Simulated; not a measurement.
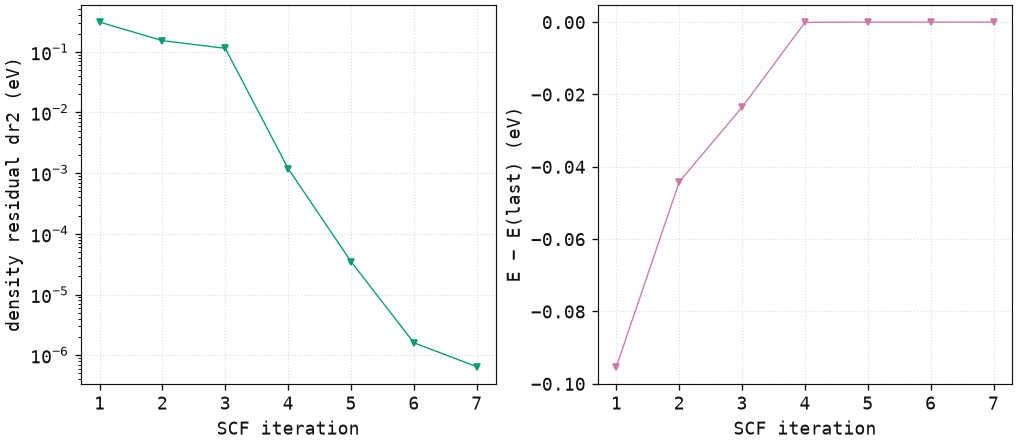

The plot shows the SCF iterations of a calculation: density residual dr2, Harris–Foulkes energy less its last value.

TiSi (2 atoms in the cell), run with an electronic-structure code.

```
crystal:
  lattice:
    - [1.9564184432, -2.281141303, 0.0]
    - [1.9564184432, 2.281141303, 0.0]
    - [0.0, 0.0, 3.2781309473]
  atoms:
    - { symbol: Ti, position: [0.5, 0.5, 0.0] }
    - { symbol: Si, position: [0.0, 0.0, 0.5] }
basis:
  ecutwfc: 420
  xc_grid: 4
kpoints:
  mp_grid: { grid: [20, 20, 14] }
hamiltonian:
  xc: pbe
  pseudopotentials: { kind: paw_fr }
scf:
  occupations: { method: gaussian, width: 0.15 }
output:
  forces: true
  eigenvalues: true
  stress: true
magnetization:
  noncollinear: true
  spin_orbit: true
```

Run as:
```bash
dft run input.yaml --threads 1 --pin off --max-ram 2560MiB --backend cpu --events-out ev --progress --plain --runs-dir out
```

Q: Was self-consistency reached?

A: It did not finish: the time limit cut it off after 7 iterations. The residual is still falling at the last step (down to 6 × 10⁻⁷).

Q: Read the residual at the first and at the last step drawn.

A: It starts near 0.3 and ends near 6 × 10⁻⁷ eV.

Run time: the run behind this (2 atoms in its input) was stopped at its time limit after 85 s of wall time on one thread of Arm Neoverse V1, with a peak memory of 1.2 GiB. The host was shared, so the time is rough. The program was a development build.
